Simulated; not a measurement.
## Eu2CN2O2: which magnetic order is lowest

Aim: find out whether Eu2CN2O2 carries moments, and which collinear order costs least.

Main program and level: unnamed code; PBEsol with U = 6 eV on Eu f; plane-wave spin-polarised DFT, collinear, default PAW files, self-consistent single point.

### Step 1. The starting structure

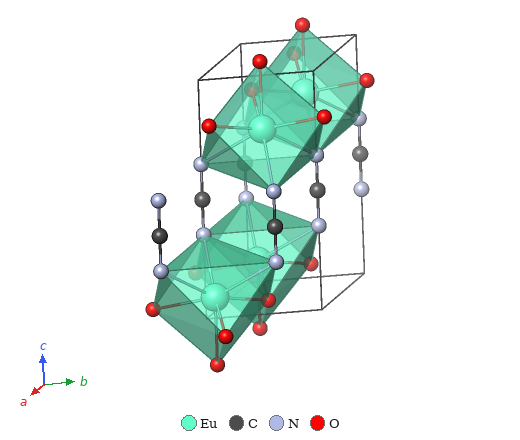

The starting structure, seen slightly off an axis (europium green, carbon dark grey, nitrogen light blue, oxygen red). 2×1×1 cells are drawn. Some periodic images of atoms are drawn too.

As a file:

```cif
data_structure
_symmetry_space_group_name_H-M 'P 1'
_symmetry_Int_Tables_number 1
_cell_length_a 3.8621
_cell_length_b 3.8621
_cell_length_c 8.3541
_cell_angle_alpha 90.000
_cell_angle_beta 90.000
_cell_angle_gamma 120.000
_cell_volume 107.91
loop_
_atom_site_label
_atom_site_type_symbol
_atom_site_fract_x
_atom_site_fract_y
_atom_site_fract_z
_atom_site_occupancy
Eu1 Eu 0.33333 0.66667 0.82075 1
Eu2 Eu 0.66667 0.33333 0.17925 1
C3 C 0.00000 0.00000 0.50000 1
N4 N 0.00000 0.00000 0.35191 1
N5 N 0.00000 0.00000 0.64809 1
O6 O 0.33333 0.66667 0.10341 1
O7 O 0.66667 0.33333 0.89659 1
```

### Step 2. Run 1 (ferro ++)

The first start has every moment pointing the same way.

input.yaml

```yaml
crystal:
  lattice:
    - [3.8620777145, 0.0, 0.0]
    - [-1.9310388572, 3.3446574121, 0.0]
    - [0.0, 0.0, 8.354055]
  atoms:
    - { symbol: Eu, position: [0.33333333, 0.66666667, 0.820754], spin: 7.0 }
    - { symbol: Eu, position: [0.66666667, 0.33333333, 0.179246], spin: 7.0 }
    - { symbol: C, position: [0.0, 0.0, 0.5] }
    - { symbol: "N", position: [0.0, 0.0, 0.351909] }
    - { symbol: "N", position: [0.0, 0.0, 0.648091] }
    - { symbol: O, position: [0.33333333, 0.66666667, 0.10341] }
    - { symbol: O, position: [0.66666667, 0.33333333, 0.89659] }
magnetization:
  spin_polarized: true
kpoints:
  mp_grid: { grid: [10, 10, 4] }
hamiltonian:
  xc: pbesol
  hubbard:
    sites: [{ species: Eu, l: f, u_eff: 6.0 }]
    projectors: ortho-atomic
scf:
  occupations: { method: fermi_dirac, width: 0.02 }
  lower_state_search: "off"
checkpoint:
  write: ground.run
  compress: false
  write_wavefunctions: false
  write_every: 100000
```

Started as:

```sh
> dft run input.yaml --threads 4 --pin off --max-ram 8192MiB --backend cpu --events-out ev --progress --plain --runs-dir out
```

Numbers of over 12 decimals in the logs are rounded to 6 here.

Log:

```text
Engine: dft, aarch64-unknown-linux-gnu
Pseudopotentials: kind: paw
Pseudopotential: Eu, paw, valence charge 17, recommended cutoff 420 eV (normal), Eu.paw
Pseudopotential: C, paw, valence charge 4, recommended cutoff 420 eV (normal), C.paw
Pseudopotential: N, paw, valence charge 5, recommended cutoff 420 eV (normal), N.paw
Pseudopotential: O, paw, valence charge 6, recommended cutoff 420 eV (normal), O.paw
Functional definition: PBEsol
  exchange = pbesol_x
  correlation = pbesol_c
Crystal: 7 atoms, lattice volume = 107.912 Å³
Basis set: ecut = 420 eV, 2115 PW (Γ)
Bands: 45, of which v1, the nominal top of the filled ones, is band 30 counted from 1 (29 counted from 0)
Symmetry: 12 space group operations
Space group: P-3m1 (ITA 164), of the structure as read, at distance tolerance 4.8e-5 Å
Magnetic group: BNS 164.85 (UNI 1315), of the structure as read, at distance tolerance 4.8e-5 Å
k-points: 50 of 400
Non-local potential: Eu, projectors of the file, l = 0: 3, l = 1: 2, l = 2: 2, l = 3: 3
Non-local potential: C, projectors of the file, l = 0: 2, l = 1: 2, l = 2: 1
Non-local potential: N, projectors of the file, l = 0: 2, l = 1: 2, l = 2: 1
Non-local potential: O, projectors of the file, l = 0: 2, l = 1: 2, l = 2: 1
PAW form: soft (Blöchl's): semilocal exchange-correlation on the pseudo side does not see the compensation charge
PAW frozen core: Eu, regenerated for the run's functional, and the local potential with it (the file was generated under x = pbe(κ = 0.804, μ = 0.219515), c = pbe(β = 0.066725))
PAW frozen core: C, regenerated for the run's functional, and the local potential with it (the file was generated under x = pbe(κ = 0.804, μ = 0.219515), c = pbe(β = 0.066725))
PAW frozen core: N, regenerated for the run's functional, and the local potential with it (the file was generated under x = pbe(κ = 0.804, μ = 0.219515), c = pbe(β = 0.066725))
PAW frozen core: O, regenerated for the run's functional, and the local potential with it (the file was generated under x = pbe(κ = 0.804, μ = 0.219515), c = pbe(β = 0.066725))
PAW one-centre angular grid: Eu, 590 points (default); XC on 64 Gauss nodes
PAW one-centre angular grid: C, 110 points (default); XC on 64 Gauss nodes
PAW one-centre angular grid: N, 110 points (default); XC on 64 Gauss nodes
PAW one-centre angular grid: O, 110 points (default); XC on 64 Gauss nodes
Initial density: superposition of atomic densities (chi_scale 0.1, normalization cell, long waves kept (reshape's long-wave potential 0.68 eV rms))
Starting moments: Σ|m| = 14 μB on 2 of 7 sites
Initial wavefunctions: pseudopotential atomic-orbital guess
Functional: x = pbesol(κ = 0.804, μ = 0.123457), c = pbesol(β = 0.046)
SCF iter   1: F=—  HF=-19458.646434 eV  |F-HF|=—  |Δ(HF+E_count)|=         —  Δρ=2.25e-1 (↑1.80e-1 ↓2.25e-1)  dr2=2.64e1  dr2_m=3.62e1  M=12.000 μB ∫|m|=12.727 μB  β_m=1.00  ethr=3.10e-3  ⟨swp⟩=6.7  Hψ=16902  notcnv=0
preconditioner: auto → Kerker (q_TF=auto, 2.474 Å⁻¹)  [metal: Δε(μ)=0.003 eV  Ē_g=14.773 eV  σ=0.020 eV  W_gap=0.03  n_scr=36 (ndim 8)  ℏωp=26.7 eV  f_vac=0.007  D(μ)=21.22/eV (n_scr^D=398)]
spin=Collinear: Kerker preconditioning applied to the charge; magnetization (m = ρ↑ − ρ↓) channel mixes plain (no charge-response kernel on spin).
SCF iter   2: F=—  HF=-19445.080118 eV  |F-HF|=—  |Δ(HF+E_count)|=    1.36e1  Δρ=5.95e-2 (↑5.95e-2 ↓4.90e-2)  dr2=4.83e0  dr2_m=2.02e0  M=12.001 μB ∫|m|=13.999 μB  β_m=1.00  ethr=3.10e-3  ⟨swp⟩=3.6  Hψ=12007  notcnv=0  defer=289
SCF iter   3: F=—  HF=-19448.717493 eV  |F-HF|=—  |Δ(HF+E_count)|=    3.64e0  Δρ=3.22e-2 (↑3.22e-2 ↓1.93e-2)  dr2=3.32e0  dr2_m=1.60e-1  M=12.000 μB ∫|m|=13.275 μB  β_m=0.30  ethr=3.10e-3  ⟨swp⟩=3.6  Hψ=11969  notcnv=0  defer=348
SCF iter   4: F=—  HF=-19452.709371 eV  |F-HF|=—  |Δ(HF+E_count)|=    3.99e0  Δρ=2.01e-2 (↑2.01e-2 ↓1.49e-2)  dr2=1.03e0  dr2_m=3.21e-2  M=12.000 μB ∫|m|=14.011 μB  β_m=1.00  ethr=3.10e-3  ⟨swp⟩=4.3  Hψ=10054  notcnv=0  defer=348
SCF iter   5: F=—  HF=-19456.574620 eV  |F-HF|=—  |Δ(HF+E_count)|=    3.87e0  Δρ=1.77e-2 (↑1.77e-2 ↓8.83e-3)  dr2=3.14e-1  dr2_m=1.27e-1  M=12.000 μB ∫|m|=13.341 μB  β_m=0.30  ethr=1.71e-3  ⟨swp⟩=3.7  Hψ=10056  notcnv=0  defer=415
SCF iter   6: F=—  HF=-19458.035022 eV  |F-HF|=—  |Δ(HF+E_count)|=    1.46e0  Δρ=6.96e-3 (↑4.83e-3 ↓6.96e-3)  dr2=1.88e-1  dr2_m=1.02e-2  M=12.000 μB ∫|m|=13.555 μB  β_m=1.00  ethr=5.23e-4  ⟨swp⟩=4.9  Hψ=10133  notcnv=0  defer=388
SCF iter   7: F=—  HF=-19458.807594 eV  |F-HF|=—  |Δ(HF+E_count)|=   7.73e-1  Δρ=1.11e-2 (↑1.11e-2 ↓3.98e-3)  dr2=8.09e-2  dr2_m=4.77e-2  M=12.000 μB ∫|m|=13.100 μB  β_m=0.30  ethr=3.13e-4  ⟨swp⟩=3.7  Hψ=9932  notcnv=0  defer=311
SCF iter   8: F=—  HF=-19459.258397 eV  |F-HF|=—  |Δ(HF+E_count)|=   4.51e-1  Δρ=2.40e-2 (↑2.40e-2 ↓2.33e-3)  dr2=5.69e-1  dr2_m=1.64e-1  M=12.000 μB ∫|m|=12.712 μB  β_m=0.30  ethr=1.35e-4  ⟨swp⟩=3.2  Hψ=6909  notcnv=0  defer=306
SCF iter   9: F=—  HF=-19459.524759 eV  |F-HF|=—  |Δ(HF+E_count)|=   2.66e-1  Δρ=1.85e-2 (↑1.85e-2 ↓2.13e-3)  dr2=3.67e-1  dr2_m=9.65e-2  M=12.000 μB ∫|m|=12.628 μB  β_m=0.30  ethr=1.35e-4  ⟨swp⟩=4.6  Hψ=10414  notcnv=0  defer=303
SCF iter  10: F=—  HF=-19459.679196 eV  |F-HF|=—  |Δ(HF+E_count)|=   1.54e-1  Δρ=1.42e-2 (↑1.42e-2 ↓2.23e-3)  dr2=2.33e-1  dr2_m=5.85e-2  M=12.000 μB ∫|m|=12.563 μB  β_m=0.30  ethr=1.35e-4  ⟨swp⟩=3.9  Hψ=10489  notcnv=0  defer=289
[...]
spin-set hold released at iteration 12 (site moments contracting): the magnetisation degrees of freedom join the quasi-Newton model from the next iteration; the mixer history was flushed
[...]
SCF iter  19: F=—  HF=-19459.860135 eV  |F-HF|=—  |Δ(HF+E_count)|=   3.16e-6  Δρ=3.73e-5 (↑3.73e-5 ↓3.25e-5)  dr2=1.27e-5  dr2_m=6.03e-8  M=12.000 μB ∫|m|=12.340 μB  β_m=0.98  ethr=2.93e-7  ⟨swp⟩=2.2  Hψ=6618  notcnv=0  defer=311
SCF iter  20: F=—  HF=-19459.860140 eV  |F-HF|=—  |Δ(HF+E_count)|=   5.70e-6  Δρ=2.48e-5 (↑2.48e-5 ↓2.06e-5)  dr2=2.79e-6  dr2_m=1.77e-8  M=12.000 μB ∫|m|=12.340 μB  β_m=0.99  ethr=2.11e-8  ⟨swp⟩=2.0  Hψ=7386  notcnv=0  defer=311
SCF iter  21: F=—  HF=-19459.860143 eV  |F-HF|=—  |Δ(HF+E_count)|=   2.64e-6  Δρ=1.81e-5 (↑1.71e-5 ↓1.81e-5)  dr2=1.41e-6  dr2_m=1.33e-8  M=12.000 μB ∫|m|=12.340 μB  β_m=0.87  ethr=4.66e-9  ⟨swp⟩=2.0  Hψ=6612  notcnv=0  defer=311
SCF iter  22: F=—  HF=-19459.860143 eV  |F-HF|=—  |Δ(HF+E_count)|=   3.47e-9  Δρ=1.02e-5 (↑1.02e-5 ↓4.22e-6)  dr2=1.92e-7  dr2_m=1.97e-8  M=12.000 μB ∫|m|=12.340 μB  β_m=0.86  ethr=2.35e-9  ⟨swp⟩=2.0  Hψ=6424  notcnv=0  defer=311
iter 23 met the thresholds in force, and the SCF goes on: an eigenvalue changes by 0.34 meV, over its tolerance of 0.07 meV (output.eigenvalues, Limitations)
SCF iter  23: F=-19459.860143 eV  HF=-19459.860143 eV  |F-HF|=1.52e-9  |Δ(HF+E_count)|=   9.63e-8  Δρ=2.45e-6 (↑2.45e-6 ↓2.30e-6)  dr2=2.54e-8  dr2_m=1.63e-9  M=12.000 μB ∫|m|=12.340 μB  β_m=0.93  ethr=1.67e-10  ⟨swp⟩=12.6  Hψ=19076  notcnv=0
iter 24 met the thresholds in force, and the SCF goes on: an eigenvalue changes by 0.08 meV, over its tolerance of 0.06 meV (output.eigenvalues, Limitations)
SCF iter  24: F=-19459.860143 eV  HF=-19459.860143 eV  |F-HF|=3.86e-10  |Δ(HF+E_count)|=   2.78e-8  Δρ=1.58e-6 (↑1.58e-6 ↓6.95e-7)  dr2=5.77e-9  dr2_m=4.80e-10  M=12.000 μB ∫|m|=12.340 μB  β_m=1.00  ethr=4.23e-11  ⟨swp⟩=1.0  Hψ=12069  notcnv=0
Mixer restart at iter 24: flushing history
SCF iter  25: F=-19459.860143 eV  HF=-19459.860143 eV  |F-HF|=1.63e-8  |Δ(HF+E_count)|=   9.67e-9  Δρ=1.51e-6 (↑1.51e-6 ↓1.08e-6)  dr2=1.90e-8  dr2_m=2.68e-10  M=12.000 μB ∫|m|=12.340 μB  ethr=9.62e-12  ⟨swp⟩=1.2  Hψ=13251  notcnv=0
SCF 1 converged in 25 iterations: F = -19459.860143 eV  dr2 = 1.90e-8
  greatest PAW one-centre occupation: 1.000 electrons in one spin orbital (limit 2), on the Eu atom at site 1 (counted from 0), in its partial waves of l = 0
SCF converged after 25 iterations
an eigenvalue changed by more than its tolerance at an iteration that met the thresholds in force, so the SCF went on 2 times, its first undamped step at iteration 24: the last check found none over its tolerance
Magnetization: 12.0000 μB (36.0000 up, 24.0000 down)
Absolute magnetization: 12.3401 μB (∫|ρ↑−ρ↓|, with the PAW one-centre terms)
Spin contamination: 0.0382 ħ² per cell (⟨S²⟩ above its minimum at these occupations)
Per-site moments (μB) at R_I (Å): [(5.882363, 0.956186), (5.882363, 0.956186), (-0.00057327, 0.510329), (-0.011859, 0.510329), (-0.011859, 0.510329), (-0.058430, 0.956186), (-0.058430, 0.956186)]
Free energy (F): -19459.860143 eV
Harris-Foulkes:  -19459.860143 eV  (|F-HF|=1.63e-8)
Internal energy: -19459.860143 eV  (E = F + TS)
E sigma→0 (E₀):  -19459.860143 eV
Fermi energy:    8.430504 eV
--- Per-component energies (eV) ---
  E_band       = -158.736516
  E_kinetic    = 1434.898383
  E_local      = -5955.573443  (includes V_loc(G=0)·N_el)
  E_nonlocal   = 1075.527564
  E_hartree    = 2321.842985
  E_xc         = -681.891255
  E_vxc        = -824.999612  (∫ρ·V_xc dr)
  E_hubbard    = 0.749373  (on-site DFT+U / exact-exchange correction)
  E_vhub       = -35.213442  (the Hubbard potential's part of the band-sum identity)
  E_paw        = -13170.557597  (= ΣΔE_a)
  E_vpaw       = -497.063188  (= ΣTr[D̂ρ^β])
  E_aug_tail   = 0.005071  (compensation charges beyond the density's cutoff)
  E_ewald      = -4486.182760
  E_core_change = 1.321536  (= ΣΔE_core)
  E_smearing   = -0.000000  (= −TS)
  E_closure    = 0.000000  (closes the sum)
  Σ components = -19459.860143   (vs F -19459.860143, Δ=0.00e0)
Occupation matrices written to <dir>
```

The job ended after 25 s (4 threads of Arm Neoverse V2, shared host; peak memory 0.74 GiB).

In the SCF lines HF is the Harris–Foulkes energy and dr2 the Hartree energy of the density residual, in eV; the loop may stop once dr2 is under the threshold and the program's other checks hold. Hψ counts applications of the Hamiltonian.

Site moment by atom:

```csv
atom,site moment (μB)
Eu1,5.88
Eu2,5.88
C3,0.00
N4,-0.01
N5,-0.01
O6,-0.06
O7,-0.06
```

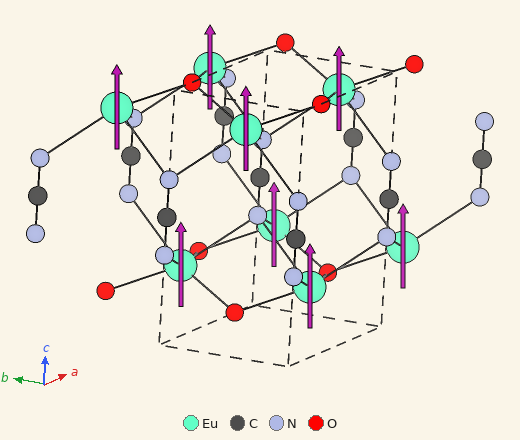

Site moment as arrows, the longest 5.88 μB. Up and down stand for the sign. Arrows give size and sign along the axis of quantisation, drawn up and down the page. 2×2×1 cells are drawn. Some periodic images of atoms are drawn too.

The run ends ferromagnetic, with moments up to 5.88 μB.

### Step 3. Start 2: antiferro +−

Now an order with opposed moments, at the same cutoff and smearing.

Edit input.yaml of step 2 so:

```diff
@@ -7,3 +7,3 @@
     - { symbol: Eu, position: [0.33333333, 0.66666667, 0.820754], spin: 7.0 }
-    - { symbol: Eu, position: [0.66666667, 0.33333333, 0.179246], spin: 7.0 }
+    - { symbol: Eu, position: [0.66666667, 0.33333333, 0.179246], spin: -7.0 }
     - { symbol: C, position: [0.0, 0.0, 0.5] }
@@ -30 +30,6 @@
   write_every: 100000
+output:
+  write_density: true
+  write_potential: true
+  elf: true
+  volumetric_format: npy
```

Log:

```text
[...]
Crystal: 7 atoms, lattice volume = 107.912 Å³
Basis set: ecut = 420 eV, 2115 PW (Γ)
Bands: 45, of which v1, the nominal top of the filled ones, is band 30 counted from 1 (29 counted from 0)
Symmetry: 6 space group operations
[...]
k-points: 50 of 400 (time reversal used)
[...]
Starting moments: Σ|m| = 14 μB on 2 of 7 sites
Starting magnetic order: antiferromagnet; an inversion exchanges its spin sublattices: spin-degenerate at every k-point
[...]
SCF iter   1: F=—  HF=-19458.761048 eV  |F-HF|=—  |Δ(HF+E_count)|=         —  Δρ=2.04e-1 (↑2.04e-1 ↓2.04e-1)  dr2=2.65e1  dr2_m=3.60e1  M=0.000 μB ∫|m|=12.580 μB  β_m=1.00  ethr=3.10e-3  ⟨swp⟩=5.9  Hψ=16592  notcnv=0  defer=42
[...]
SCF iter  20: F=-19459.861362 eV  HF=-19459.861362 eV  |F-HF|=4.06e-8  |Δ(HF+E_count)|=   9.29e-8  Δρ=2.80e-6 (↑2.80e-6 ↓2.22e-6)  dr2=2.42e-8  dr2_m=9.70e-10  M=-0.000 μB ∫|m|=12.284 μB  ethr=1.67e-10  ⟨swp⟩=14.0  Hψ=24754  notcnv=0
SCF 1 converged in 20 iterations: F = -19459.861362 eV  dr2 = 2.42e-8
[...]
SCF converged after 20 iterations
Magnetization: -0.0000 μB (30.0000 up, 30.0000 down)
Absolute magnetization: 12.2847 μB (∫|ρ↑−ρ↓|, with the PAW one-centre terms)
[...]
Per-site moments (μB) at R_I (Å): [(5.882681, 0.956186), (-5.882685, 0.956186), (1.1602230746703976e-7, 0.510329), (0.00747841, 0.510329), (-0.00747835, 0.510329), (0.029969, 0.956186), (-0.029968, 0.956186)]
Free energy (F): -19459.861362 eV
[...]
Internal energy: -19459.861362 eV  (E = F + TS)
E sigma→0 (E₀):  -19459.861362 eV
Fermi energy:    8.400125 eV
[...]
--- Band table (eV; the first three rows and the last of 100) ---
  k-point 0 ↑: bands = [... 26 lower, 5.8475, 7.1480, 7.9240, 7.9240, 8.9164, 11.6157, 12.4544, 12.7209, ... 11 higher]
  k-point 1 ↑: bands = [... 26 lower, 5.7397, 7.0860, 7.9033, 7.9033, 8.9171, 11.7214, 12.4911, 12.7662, ... 11 higher]
  k-point 2 ↑: bands = [... 26 lower, 5.4835, 7.0234, 7.8829, 7.8829, 8.9179, 11.8202, 12.5245, 12.8394, ... 11 higher]
  k-point 49 ↓: bands = [... 26 lower, 6.3356, 7.1078, 7.1571, 7.2538, 8.9928, 11.8427, 12.4949, 13.1896, ... 11 higher]
Occupation matrices written to <dir>
```

Wall time 30 s (4 threads); peak memory 0.73 GiB; 2 min of CPU time.

Site moment by atom:

```csv
atom,site moment (μB)
Eu1,5.88
Eu2,-5.88
C3,0.00
N4,0.01
N5,-0.01
O6,0.03
O7,-0.03
```

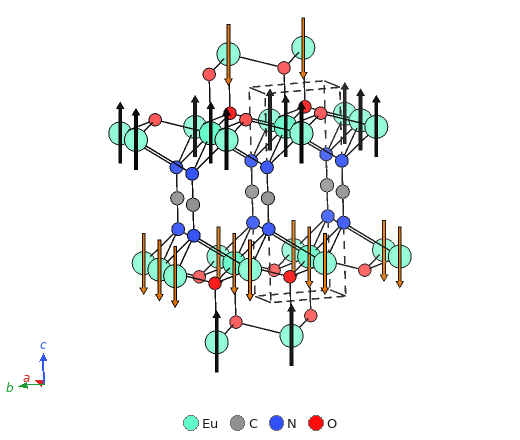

Site moment as arrows, the longest 5.88 μB. Up and down stand for the sign. Arrows give size and sign along the axis of quantisation, drawn up and down the page. The two directions have two colours. 1×2×1 cells are drawn. Some periodic images of atoms are drawn too.

The run ends antiferromagnetic, with moments up to 5.88 μB, 0.174 meV an atom below the first run in free energy.

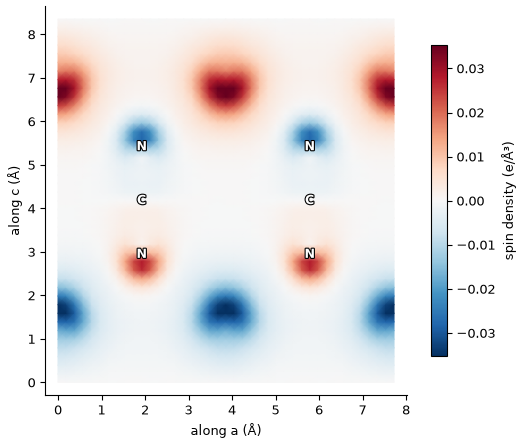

Spin density in the ac plane at fractional y = 0.000, with atoms of C and N within 0.2 Å of it. The map starts off the cell's origin, so that atoms lie inside it.

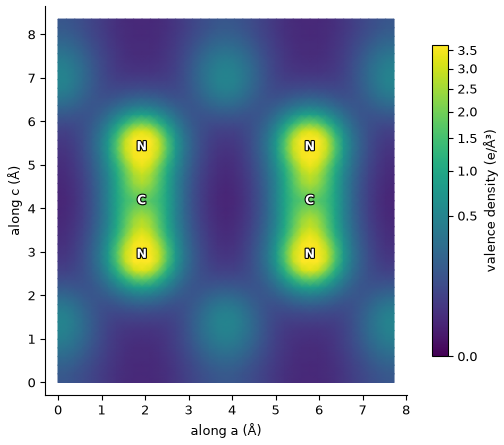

Valence density in the ac plane at fractional y = 0.000, with atoms of C and N within 0.2 Å of it. It is the smooth field of the valence electrons, not physical close to the nuclei. The map starts off the cell's origin, so that atoms lie inside it. The colour scale is stretched toward low values.

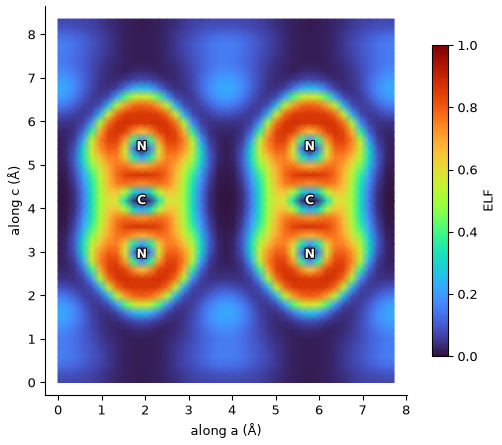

ELF in the ac plane at fractional y = 0.000, with atoms of C and N within 0.2 Å of it. It is the smooth field of the valence electrons, not physical close to the nuclei. The map starts off the cell's origin, so that atoms lie inside it.

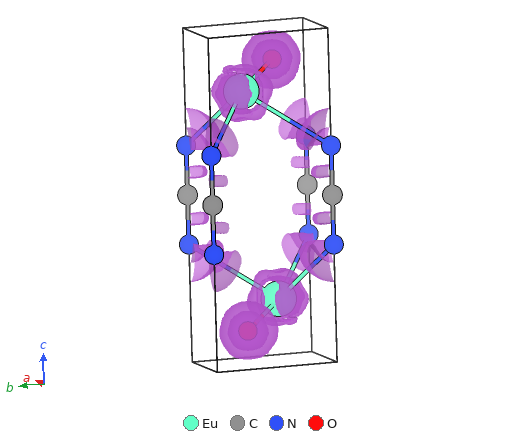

Surface of ELF = 0.8.

(Continued in part 2 of 2.)

[Logs and program files are shortened in this print: banners, set-up blocks, solver, clock and traceback lines can be left out without a mark of their own.]

[Logs are printed without paths, hosts, clocks, repeated set-up lines and the standing remarks that a program may print on its own settings, such as how far it seeks lower states.]

[Hosts, paths, dates, database ids (printed as entryN), source tags and the programs' standing remarks are cut or masked in the printed files.]

[Where a cell is said to come from a database of computed structures, the database is the Materials Project.]
